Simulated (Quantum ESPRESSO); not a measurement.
# Ta: electrical resistivity against temperature

Ta in the cubic space group Im3̄m; a = 3.317 Å. Computed with PBE in Quantum ESPRESSO: phonons by linear response on 4 × 4 × 4 wavevectors and couplings interpolated to a 32 × 32 × 32 mesh.

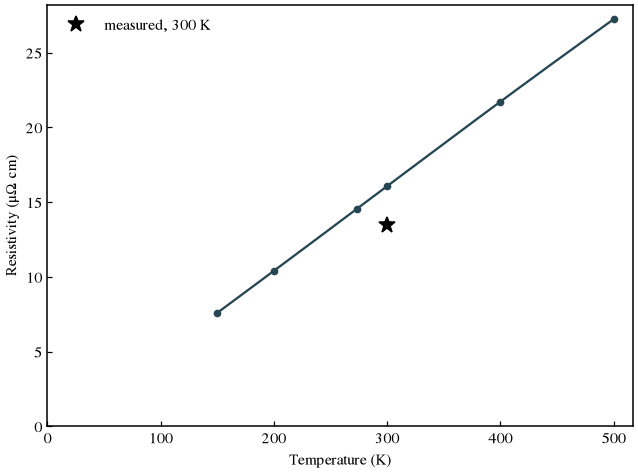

At 300 K scattering by phonons gives 16.1 μΩ cm. The measured resistivity of Ta is 13.5 μΩ cm, so the calculation is 19 % too high. Above room temperature the resistivity rises as T to the power 1.03, in proportion to T, as the number of phonons does. Impurities, defects and surfaces, which add to the resistivity of a real sample, are left out.

Spin–orbit coupling is left out; with Ta in the crystal it can change these values noticeably.

Wall times in the study that this comes from, which may hold more runs than are used here (PBE, Ta, 1 atom, cutoff 789.1 eV), all on 8 MPI ranks of Arm Neoverse N1, shared host:

| program | run | k-mesh | q-mesh | fine q-mesh | dense mesh | wall time |
| --- | --- | --- | --- | --- | --- | --- |
| Quantum ESPRESSO's pw.x | SCF | 12×12×12 | – | – | – | 3.8 s |
| Quantum ESPRESSO's ph.x | phonons by linear response | 12×12×12 | 4×4×4 | – | – | 14 min |
| Quantum ESPRESSO's epw.x | resistivity from the Boltzmann equation | 8×8×8 | 4×4×4 | 16×16×16 | 32×32×32 | 20 min |

Each time is that of one step. Some steps read the files of earlier runs, which need not all be listed here.

[This study's Quantum ESPRESSO runs used version 7.5.]
